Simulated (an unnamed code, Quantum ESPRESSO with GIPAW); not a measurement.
# Second-order quadrupolar lines: ¹⁷O in CsH₂PO₄

CsH₂PO₄, monoclinic, space group P2₁/m (No. 11). The magnetic shielding tensors come from a GIPAW calculation (PBEsol, Quantum ESPRESSO), after the atoms had been relaxed in the given cell. The field gradients at the nuclei come from a PBEsol calculation by the unnamed code on the same atoms. ¹⁷O has spin 5/2. Drawn is its central transition under fast spinning, to second order in the quadrupolar coupling, with 2.7 ppm of broadening; dotted lines mark the isotropic shifts.

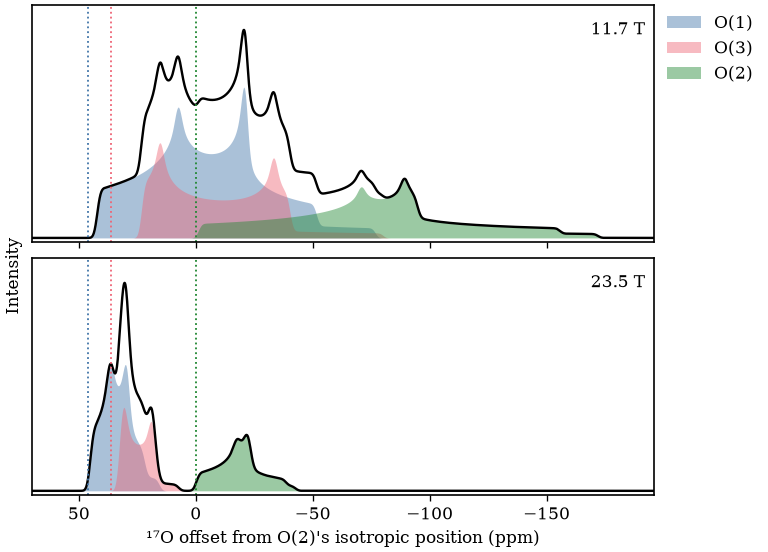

```
site                                   neighbours  atoms in the computed cell  offset (ppm)  C_Q (MHz)     η
O(1)  one H, one P and three Cs at 1.20 to 3.47 Å                           4          46.1       5.98  0.51
O(3)         one P and three Cs at 1.52 to 3.39 Å                           2          36.1       5.94  0.12
O(2)               the oxygen of a hydroxyl group                           2           0.0       6.89  0.78
```

Each site gives one such line: its steps and horns come from crystallites in all orientations, not from several sites. The second-order effect pulls the line to the right of its isotropic position, the centre of gravity of O(2) by 75.1 ppm at 11.7 T and by 18.6 ppm at 23.5 T. In ppm it falls with the square of the field, so the line also narrows by the same factor, 4.0.

Wall times in the study that this comes from, which may hold more runs than are used here (PBEsol, CsPH2O4, 16 atoms), on shared hosts:

| program | run | k-mesh | cutoff | hardware | wall time |
| --- | --- | --- | --- | --- | --- |
| unnamed code | SCF and fields at the nuclei | 4×3×3 | 420 eV | 8 threads of Arm Neoverse V1 | 1.5 s |

Each time is that of one step. Some steps read the files of earlier runs, which need not all be listed here.

[This study's Quantum ESPRESSO runs used a patched development version (8.0dev).]
